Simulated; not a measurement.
**Geometry relaxation of CH$_{10}$AlNO$_{5}$S (charge +2)**

CH$_{10}$AlNO$_{5}$S, charge +2, computed with RKS PBE-D4/def2-SVP.

The geometry: GFN2-xTB (ALPB water) start. Figures and captions count atoms from 1; the log counts them from 0 in places.

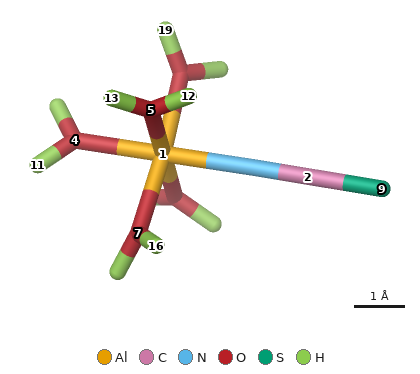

Figure 1. The starting structure (stick view, seen at a tilt; atoms are numbered from 1 in the order of the input). Sticks mark near contacts. Bond lengths as drawn: Al–N 1.90 Å, Al–O 1.87 to 1.88 Å, C–N 1.18 Å, C–S 1.58 Å and H–O 0.96 to 0.97 Å.

### Input file
```yaml
crystal:
  periodic: [false, false, false]
  atoms:
    - {symbol: Al, position_ang: [0.002120, -0.000850, -0.161150]}
    - {symbol: C, position_ang: [-0.118650, -0.025740, 2.911680]}
    - {symbol: N, position_ang: [-0.082240, -0.034400, 1.733530]}
    - {symbol: O, position_ang: [0.098540, 0.038500, -2.030310]}
    - {symbol: O, position_ang: [1.861140, 0.238750, -0.074910]}
    - {symbol: O, position_ang: [-1.855610, -0.243510, -0.264230]}
    - {symbol: O, position_ang: [-0.232490, 1.862640, -0.207390]}
    - {symbol: O, position_ang: [0.233480, -1.863790, -0.262130]}
    - {symbol: S, position_ang: [-0.167700, -0.013980, 4.492510]}
    - {symbol: H, position_ang: [0.087670, -0.729840, -2.612320]}
    - {symbol: H, position_ang: [0.179420, 0.822240, -2.586100]}
    - {symbol: H, position_ang: [2.312760, 0.073980, 0.758640]}
    - {symbol: H, position_ang: [2.516140, 0.522830, -0.726620]}
    - {symbol: H, position_ang: [-2.399740, -0.091220, 0.515060]}
    - {symbol: H, position_ang: [-2.429010, -0.548190, -0.979960]}
    - {symbol: H, position_ang: [0.244480, 2.423770, 0.412770]}
    - {symbol: H, position_ang: [-0.935080, 2.391510, -0.605230]}
    - {symbol: H, position_ang: [-0.270380, -2.438910, 0.323010]}
    - {symbol: H, position_ang: [0.955150, -2.383790, -0.636870]}
basis:
  gaussian: {orbitals: def2-SVP}
total_charge: 2
hamiltonian: {xc: pbe, dispersion: d4}
scf: {lower_state_search: "off"}
output: {orbitals: {seedname: orbitals}}
relax: {f_tol: 0.02, max_steps: 100}
```

Launch command:
```bash
dft run in.yaml --threads 4 --pin off --events-out ev --progress --plain --max-ram 8704MiB
```

### Output
```
Functional definition: PBE
  name "PBE"
  cite "Perdew, Burke & Ernzerhof, Phys. Rev. Lett. 77, 3865 (1996) doi:10.1103/PhysRevLett.77.3865"
  parent pbe
  parameter kappa = 0.804
  parameter beta = 0.06672455060314922
  exchange = pbe_x(kappa = kappa, mu = beta*pi^2/3)
  correlation = pbe_c(beta = beta)
these checks for a lower state are left out or cut short: stability, starts, cluster_reference, orbital_swaps, neighbouring_geometries, increment
2023 factors; their error is unknown
mean field evaluation 1: about -30233.2622 eV, gradient 2.0e2 eV
mean field evaluation 2: about -29843.0566 eV, gradient 3.6e2 eV
mean field evaluation 4: about -30294.4595 eV, gradient 7.2e1 eV
mean field evaluation 8: about -30308.7662 eV, gradient 1.7e0 eV
mean field evaluation 16: about -30308.6885 eV, gradient 7.3e-3 eV
mean field -30308.68854013 eV, -1113.8237598827 hartree, gradient 8.2e-6 eV, S^2 0.000000; 0 other end points of the search recorded, 0 dependent functions left out
the calculation of the forces begins
reference -30308.68858499 eV, -1113.8237615315 hartree; 45, 45 occupied and 139, 139 virtual orbitals, 2023 factors
relax step   1: F+E_penalty+E_count = -30309.13526970 eV  Δ(F+E_penalty+E_count) = +0.000e0 eV  max|allowed force component| = 5.694e0 eV/Å  Δτ_max = 0.0000 Å  (21 SCF iters, accepted)
these checks for a lower state are left out or cut short: stability, starts, cluster_reference, orbital_swaps, neighbouring_geometries, increment
2023 factors; their error is unknown
mean field -30309.16890931 eV, -1113.8414131247 hartree, gradient 2.4e-6 eV, S^2 0.000000; 0 other end points of the search recorded, 0 dependent functions left out
[... from here on the field's lines of each further geometry are left out, up to the last ...]
relax step   2: F+E_penalty+E_count = -30309.60880838 eV  Δ(F+E_penalty+E_count) = -4.735e-1 eV  max|allowed force component| = 2.133e0 eV/Å  Δτ_max = 0.0880 Å  (20 SCF iters, accepted)
relax step   3: F+E_penalty+E_count = -30309.76849195 eV  Δ(F+E_penalty+E_count) = -1.597e-1 eV  max|allowed force component| = 7.539e-1 eV/Å  Δτ_max = 0.1277 Å  (21 SCF iters, accepted)
relax step   4: F+E_penalty+E_count = -30309.80677993 eV  Δ(F+E_penalty+E_count) = -3.829e-2 eV  max|allowed force component| = 3.322e-1 eV/Å  Δτ_max = 0.0747 Å  (21 SCF iters, accepted)
relax step   5: F+E_penalty+E_count = -30309.82707158 eV  Δ(F+E_penalty+E_count) = -2.029e-2 eV  max|allowed force component| = 6.100e-2 eV/Å  Δτ_max = 0.1695 Å  (21 SCF iters, accepted)
relax step   6: F+E_penalty+E_count = -30309.82775227 eV  Δ(F+E_penalty+E_count) = -6.807e-4 eV  max|allowed force component| = 8.404e-2 eV/Å  Δτ_max = 0.0186 Å  (22 SCF iters, accepted)
relax step   7: F+E_penalty+E_count = -30309.83348463 eV  Δ(F+E_penalty+E_count) = -5.732e-3 eV  max|allowed force component| = 2.229e-2 eV/Å  Δτ_max = 0.0886 Å  (20 SCF iters, accepted)
relax step   8: F+E_penalty+E_count = -30309.81312596 eV  Δ(F+E_penalty+E_count) = +2.036e-2 eV  max|allowed force component| = 6.628e-1 eV/Å  Δτ_max = 0.1503 Å  (21 SCF iters, rejected (line search))
relax step   9: F+E_penalty+E_count = -30309.83540407 eV  Δ(F+E_penalty+E_count) = -1.919e-3 eV  max|allowed force component| = 3.841e-2 eV/Å  Δτ_max = 0.0752 Å  (20 SCF iters, accepted)
relax step  10: F+E_penalty+E_count = -30309.83452824 eV  Δ(F+E_penalty+E_count) = +8.758e-4 eV  max|allowed force component| = 2.493e-1 eV/Å  Δτ_max = 0.0955 Å  (20 SCF iters, rejected (line search))
relax step  11: F+E_penalty+E_count = -30309.83536906 eV  Δ(F+E_penalty+E_count) = +3.501e-5 eV  max|allowed force component| = 7.556e-2 eV/Å  Δτ_max = 0.0409 Å  (21 SCF iters, rejected (line search))
relax step  12: F+E_penalty+E_count = -30309.83619664 eV  Δ(F+E_penalty+E_count) = -7.926e-4 eV  max|allowed force component| = 9.648e-3 eV/Å  Δτ_max = 0.0203 Å  (22 SCF iters, accepted)
relax step  13: F+E_penalty+E_count = -30309.83706547 eV  Δ(F+E_penalty+E_count) = -8.688e-4 eV  max|allowed force component| = 6.166e-2 eV/Å  Δτ_max = 0.0488 Å  (21 SCF iters, accepted)
relax step  14: F+E_penalty+E_count = -30309.83728139 eV  Δ(F+E_penalty+E_count) = -2.159e-4 eV  max|allowed force component| = 1.078e-1 eV/Å  Δτ_max = 0.0490 Å  (21 SCF iters, accepted)
relax step  15: F+E_penalty+E_count = -30309.83782735 eV  Δ(F+E_penalty+E_count) = -5.460e-4 eV  max|allowed force component| = 6.907e-2 eV/Å  Δτ_max = 0.0173 Å  (22 SCF iters, accepted)
relax step  16: F+E_penalty+E_count = -30309.83842879 eV  Δ(F+E_penalty+E_count) = -6.014e-4 eV  max|allowed force component| = 2.202e-2 eV/Å  Δτ_max = 0.0292 Å  (21 SCF iters, accepted)
relax step  17: F+E_penalty+E_count = -30309.83868018 eV  Δ(F+E_penalty+E_count) = -2.514e-4 eV  max|allowed force component| = 2.877e-2 eV/Å  Δτ_max = 0.0376 Å  (21 SCF iters, accepted)
relax step  18: F+E_penalty+E_count = -30309.83873193 eV  Δ(F+E_penalty+E_count) = -5.176e-5 eV  max|allowed force component| = 6.666e-2 eV/Å  Δτ_max = 0.0434 Å  (21 SCF iters, accepted)
the calculation of the forces begins
reference -30309.40791900 eV, -1113.8501965686 hartree; 45, 45 occupied and 139, 139 virtual orbitals, 2023 factors
relax step  19: F+E_penalty+E_count = -30309.83886177 eV  Δ(F+E_penalty+E_count) = -1.298e-4 eV  max|allowed force component| = 2.512e-2 eV/Å  Δτ_max = 0.0077 Å  (22 SCF iters, accepted)
these checks for a lower state are left out or cut short: stability, starts, cluster_reference, orbital_swaps, neighbouring_geometries, increment
2023 factors; their error is unknown
mean field -30309.40793814 eV, -1113.8501972720 hartree, gradient 1.7e-6 eV, S^2 0.000000; 0 other end points of the search recorded, 0 dependent functions left out
the calculation of the forces begins
reference -30309.40798316 eV, -1113.8501989265 hartree; 45, 45 occupied and 139, 139 virtual orbitals, 2023 factors
relax step  20: F+E_penalty+E_count = -30309.83891687 eV  Δ(F+E_penalty+E_count) = -5.510e-5 eV  max|allowed force component| = 4.971e-3 eV/Å  Δτ_max = 0.0071 Å  (22 SCF iters, accepted)
```

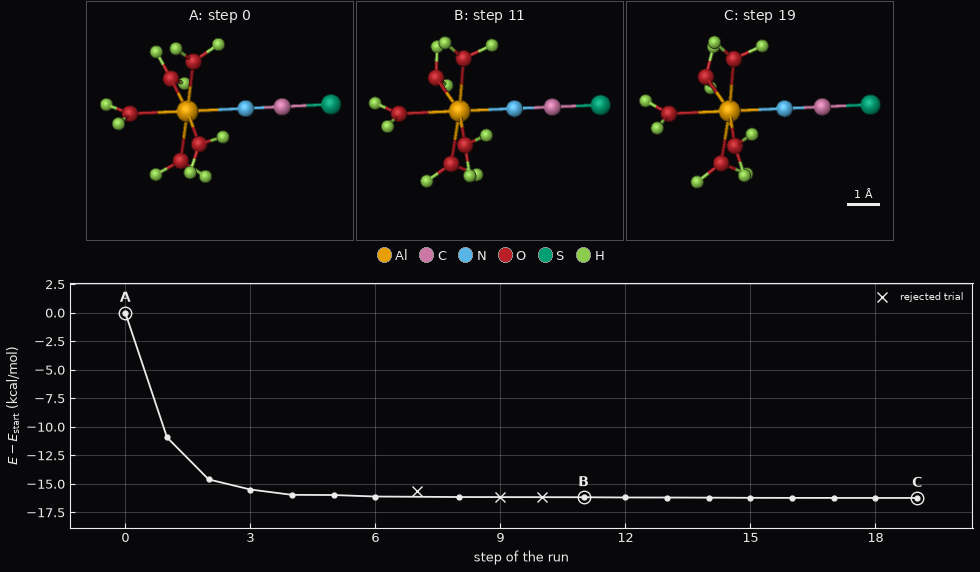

Figure 2. Frames of the relaxation (ball-and-stick view, seen at a tilt) above the curves, on which the letters mark them (the first geometry is step 0 here and step 1 in the log).

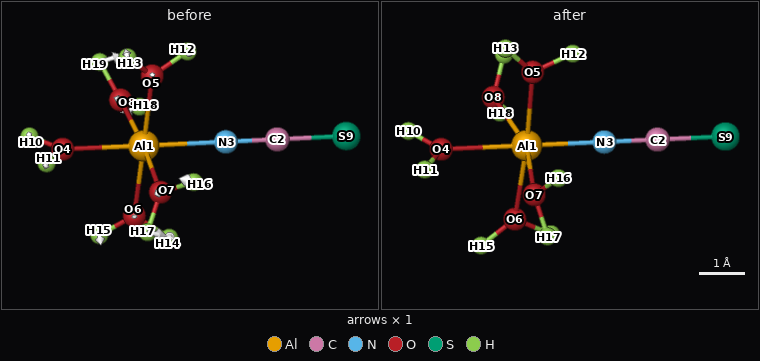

Figure 3. Before (left) and after (right) the relaxation, at one scale (ball-and-stick view, seen at a tilt). The white arrows give the displacements, at true length. The energy falls by 16.2 kcal/mol in 19 geometry steps. The largest force component goes from 5.7 to 0.005 eV/Å. The line search rejected the trial steps at points 7, 9, 10 (counted from 0) and went back. H19 moves most after the best rigid fit: 0.56 Å. Largest moves by element: H 0.56 Å, O 0.20 Å, Al 0.07 Å, S 0.06 Å, N 0.04 Å, C 0.02 Å. Among the contacts that change: Al1–O7 1.879 → 2.001 Å, Al1–N3 1.897 → 1.789 Å, Al1–O4 1.872 → 1.972 Å, Al1–O5 1.876 → 1.968 Å. Among the angles that change: O7–Al1–O8 175.5° → 162.9°, Al1–O8–H19 130.3° → 117.8°, N3–Al1–O7 92.1° → 98.5°. (Atoms are counted from 1 in the order of the input.)

```
Total energy: -30309.83896189 eV, -1113.8660371028 hartree
Atom 0 at     0.004093     0.001788    -0.092312 Å, force    -0.000007    -0.000037    -0.004971 eV/Å
Atom 1 at    -0.131125    -0.040620     2.920306 Å, force    -0.000264     0.000587    -0.002889 eV/Å
Atom 2 at    -0.076252    -0.023232     1.694546 Å, force    -0.000092     0.000160     0.001890 eV/Å
Atom 3 at     0.093075     0.027516    -2.061751 Å, force     0.000864    -0.003907     0.000856 eV/Å
Atom 4 at     1.956459     0.245262    -0.068329 Å, force     0.000861     0.000513    -0.000797 eV/Å
Atom 5 at    -1.942253    -0.240286    -0.250221 Å, force     0.000284     0.000957     0.001899 eV/Å
Atom 6 at    -0.228494     1.969077    -0.372843 Å, force     0.000406     0.001749     0.001264 eV/Å
Atom 7 at     0.263851    -1.957926    -0.404852 Å, force    -0.002615     0.003762     0.000168 eV/Å
Atom 8 at    -0.201372    -0.062683     4.486710 Å, force     0.000069    -0.000267     0.002175 eV/Å
Atom 9 at     0.207829    -0.761060    -2.633282 Å, force    -0.000079     0.000644    -0.000884 eV/Å
Atom 10 at     0.032664     0.828103    -2.624785 Å, force    -0.000828     0.002000     0.002114 eV/Å
Atom 11 at     2.358783     0.287032     0.828174 Å, force    -0.001677     0.000542     0.000135 eV/Å
Atom 12 at     2.660362     0.358991    -0.741907 Å, force     0.000361    -0.000360     0.000432 eV/Å
Atom 13 at    -2.421752    -0.303758     0.606184 Å, force     0.000299    -0.002287    -0.000599 eV/Å
Atom 14 at    -2.584353    -0.333601    -0.985811 Å, force    -0.000027     0.000262    -0.000591 eV/Å
Atom 15 at     0.445573     2.565073     0.022114 Å, force    -0.000509     0.000375    -0.001585 eV/Å
Atom 16 at    -1.094097     2.368164    -0.134421 Å, force     0.001773    -0.001204     0.000392 eV/Å
Atom 17 at    -0.445056    -2.563678    -0.095076 Å, force    -0.001504    -0.001989    -0.000199 eV/Å
Atom 18 at     1.102066    -2.364162    -0.092464 Å, force     0.002686    -0.001501     0.001190 eV/Å
Dipole moment:     0.116130     0.037044    -2.603724 e Å
Checks for a lower state left out: stability, starts, cluster_reference, orbital_swaps, neighbouring_geometries, increment
```

### Trajectory as extended XYZ (Å, eV, eV/Å), 5 of the 20 frames kept, from step=1 to step=20
```
19
Properties=species:S:1:pos:R:3:forces:R:3 step=1 energy=-30309.13527
Al    0.0021   -0.0008   -0.1611   -0.1459  -0.0556   3.2480
C    -0.1187   -0.0257    2.9117   -0.1486   0.0296   4.5791
N    -0.0822   -0.0344    1.7335    0.2007  -0.0277  -5.6937
O     0.0985    0.0385   -2.0303    0.0060  -0.0194  -0.2641
O     1.8611    0.2387   -0.0749    0.2621   0.1129  -0.6249
O    -1.8556   -0.2435   -0.2642   -0.2008  -0.0508  -0.6312
O    -0.2325    1.8626   -0.2074    0.0561   0.2619  -0.8320
O     0.2335   -1.8638   -0.2621    0.0111  -0.2166  -0.8484
S    -0.1677   -0.0140    4.4925    0.0026  -0.0028  -0.1076
H     0.0877   -0.7298   -2.6123   -0.0251  -0.6983  -0.5685
H     0.1794    0.8222   -2.5861    0.0724   0.7235  -0.5107
H     2.3128    0.0740    0.7586    0.3633  -0.1361   1.0543
H     2.5161    0.5228   -0.7266    0.5247   0.1949  -0.4494
H    -2.3997   -0.0912    0.5151   -0.4550   0.1076   0.9963
H    -2.4290   -0.5482   -0.9800   -0.4791  -0.2053  -0.5131
H     0.2445    2.4238    0.4128    0.4134   0.5133   0.7579
H    -0.9351    2.3915   -0.6052   -0.6092   0.4532  -0.1785
H    -0.2704   -2.4389    0.3230   -0.4655  -0.5295   0.7345
H     0.9552   -2.3838   -0.6369    0.6169  -0.4548  -0.1481
19
Properties=species:S:1:pos:R:3:forces:R:3 step=6 energy=-30309.82775
Al    0.0027   -0.0008   -0.0976    0.0054   0.0009  -0.0205
C    -0.1319   -0.0484    2.9152   -0.0128   0.0840   0.0186
N    -0.0836   -0.0293    1.6893    0.0067  -0.0509  -0.0117
O     0.0983    0.0270   -2.0724   -0.0019  -0.0053   0.0404
O     1.9646    0.1856   -0.0741   -0.0187   0.0209   0.0235
O    -1.9541   -0.1661   -0.2667    0.0197  -0.0271   0.0226
O    -0.1755    1.9705   -0.3434    0.0019  -0.0038  -0.0539
O     0.2008   -1.9664   -0.3765   -0.0002  -0.0058  -0.0305
S    -0.1968   -0.0492    4.4810    0.0022  -0.0380   0.0412
H     0.0716   -0.7545   -2.6634    0.0066  -0.0235  -0.0051
H     0.1633    0.8328   -2.6267   -0.0074   0.0275  -0.0086
H     2.3574    0.2119    0.8275   -0.0003  -0.0051  -0.0159
H     2.6491    0.4476   -0.7252    0.0091  -0.0091  -0.0092
H    -2.4272   -0.2309    0.5935   -0.0004   0.0071  -0.0128
H    -2.5678   -0.4293   -0.9846   -0.0106   0.0093  -0.0096
H     0.3077    2.5251    0.3077    0.0315   0.0162   0.0198
H    -1.0673    2.3763   -0.4137   -0.0173  -0.0186   0.0059
H    -0.3037   -2.5253    0.2561   -0.0096   0.0005  -0.0043
H     1.0923   -2.3767   -0.4261   -0.0037   0.0207   0.0100
19
Properties=species:S:1:pos:R:3:forces:R:3 step=11 energy=-30309.83537 accepted=F
Al    0.0070    0.0014   -0.0959   -0.0294  -0.0756   0.0351
C    -0.1419   -0.0391    2.9163    0.0077   0.0010   0.0703
N    -0.0813   -0.0297    1.6914    0.0281   0.0177  -0.0738
O     0.0940    0.0214   -2.0622   -0.0063   0.0656   0.0747
O     1.9644    0.2139   -0.0733   -0.0481   0.0066   0.0234
O    -1.9446   -0.2114   -0.2492   -0.0100   0.0096  -0.0438
O    -0.2006    1.9741   -0.3673    0.0196  -0.0437  -0.0143
O     0.2336   -1.9653   -0.4010    0.0170   0.0502  -0.0082
S    -0.2181   -0.0515    4.4825   -0.0036  -0.0019   0.0007
H     0.1388   -0.7587   -2.6530    0.0018  -0.0312  -0.0231
H     0.0846    0.8388   -2.6018    0.0007   0.0237  -0.0748
H     2.3603    0.2470    0.8262    0.0164  -0.0012   0.0059
H     2.6623    0.3919   -0.7383    0.0167   0.0015  -0.0128
H    -2.4276   -0.2662    0.6054    0.0081  -0.0044   0.0120
H    -2.5748   -0.3748   -0.9830    0.0010   0.0010   0.0054
H     0.3974    2.5531    0.1554   -0.0030   0.0117  -0.0049
H    -1.0944    2.3691   -0.2670   -0.0032   0.0024   0.0084
H    -0.3827   -2.5532    0.0887   -0.0074  -0.0198   0.0081
H     1.1235   -2.3609   -0.2737   -0.0059  -0.0135   0.0117
19
Properties=species:S:1:pos:R:3:forces:R:3 step=15 energy=-30309.83783
Al    0.0047    0.0007   -0.0943   -0.0006   0.0018   0.0064
C    -0.1345   -0.0375    2.9189    0.0009  -0.0013   0.0024
N    -0.0768   -0.0235    1.6932    0.0013  -0.0015  -0.0045
O     0.0932    0.0277   -2.0636   -0.0016   0.0120   0.0003
O     1.9599    0.2267   -0.0688    0.0065  -0.0010   0.0170
O    -1.9447   -0.2203   -0.2513   -0.0076  -0.0080  -0.0090
O    -0.2122    1.9707   -0.3714   -0.0109   0.0358   0.0292
O     0.2464   -1.9603   -0.4033   -0.0020  -0.0687   0.0470
S    -0.2081   -0.0558    4.4853    0.0000   0.0005  -0.0015
H     0.1686   -0.7592   -2.6442    0.0008   0.0080   0.0060
H     0.0607    0.8361   -2.6180    0.0003  -0.0104  -0.0043
H     2.3590    0.2557    0.8302   -0.0073   0.0064  -0.0213
H     2.6614    0.3805   -0.7370   -0.0034  -0.0034   0.0039
H    -2.4242   -0.2867    0.6049    0.0021   0.0032  -0.0009
H    -2.5800   -0.3597   -0.9859    0.0063   0.0046   0.0071
H     0.4217    2.5595    0.0972   -0.0380  -0.0270  -0.0263
H    -1.0983    2.3652   -0.2082    0.0519  -0.0173  -0.0047
H    -0.4173   -2.5598    0.0089    0.0691   0.0470  -0.0385
H     1.1204   -2.3598   -0.1923   -0.0676   0.0194  -0.0082
19
Properties=species:S:1:pos:R:3:forces:R:3 step=20 energy=-30309.83892
Al    0.0041    0.0018   -0.0923    0.0000   0.0000  -0.0050
C    -0.1311   -0.0406    2.9203   -0.0003   0.0006  -0.0029
N    -0.0763   -0.0232    1.6945   -0.0001   0.0002   0.0019
O     0.0931    0.0275   -2.0618    0.0009  -0.0039   0.0009
O     1.9565    0.2453   -0.0683    0.0009   0.0005  -0.0008
O    -1.9423   -0.2403   -0.2502    0.0003   0.0010   0.0019
O    -0.2285    1.9691   -0.3728    0.0004   0.0017   0.0013
O     0.2639   -1.9579   -0.4049   -0.0026   0.0038   0.0002
S    -0.2014   -0.0627    4.4867    0.0001  -0.0003   0.0022
H     0.2078   -0.7611   -2.6333   -0.0001   0.0006  -0.0009
H     0.0327    0.8281   -2.6248   -0.0008   0.0020   0.0021
H     2.3588    0.2870    0.8282   -0.0017   0.0005   0.0001
H     2.6604    0.3590   -0.7419    0.0004  -0.0004   0.0004
H    -2.4218   -0.3038    0.6062    0.0003  -0.0023  -0.0006
H    -2.5844   -0.3336   -0.9858    0.0000   0.0003  -0.0006
H     0.4456    2.5651    0.0221   -0.0005   0.0004  -0.0016
H    -1.0941    2.3682   -0.1344    0.0018  -0.0012   0.0004
H    -0.4451   -2.5637   -0.0951   -0.0015  -0.0020  -0.0002
H     1.1021   -2.3642   -0.0925    0.0027  -0.0015   0.0012
```

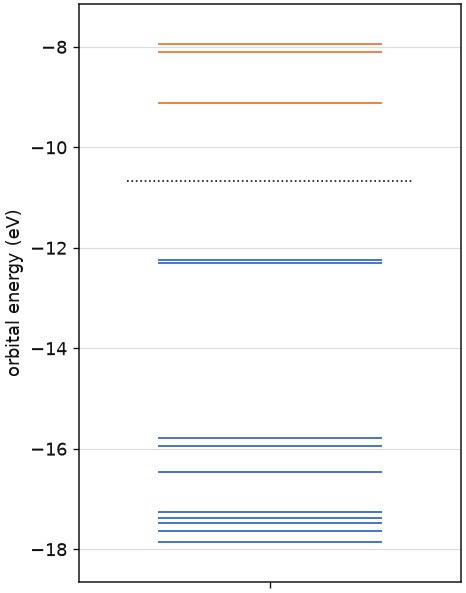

Figure 4. Orbital energies near the frontier; the dotted line parts filled from empty levels, and levels within 0.02 eV of each other stand side by side. Highest filled −12.24 eV, lowest empty −9.12 eV, 3.12 eV apart.

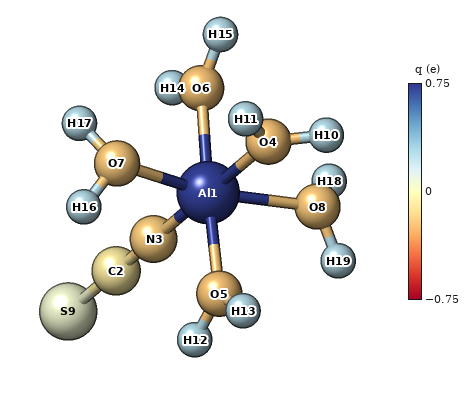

Figure 5. Mulliken charges, as the colour of each atom (ball-and-stick view, seen at a tilt; atoms are numbered from 1 in the order of the input). By element: Al +0.72, C −0.08, N −0.20, O −0.22 to −0.21, S +0.06 and H +0.25 to +0.26 e.

### Key numbers

| quantity | value |
| --- | --- |
| outcome | converged |
| total energy | −30309.8390 eV |
| mean-field energy | −30309.4080 eV |
| dispersion energy | −0.4310 eV |
| HOMO | −12.24 eV |
| LUMO | −9.12 eV |
| largest force (length of the vector) at the end | 0.005 eV/Å |
| hardware | 4 threads of Arm Neoverse V2, 23 GiB of memory available, shared host |
| wall time | 40 s (CPU time 2.4 min) |
| peak memory | 0.28 GiB |
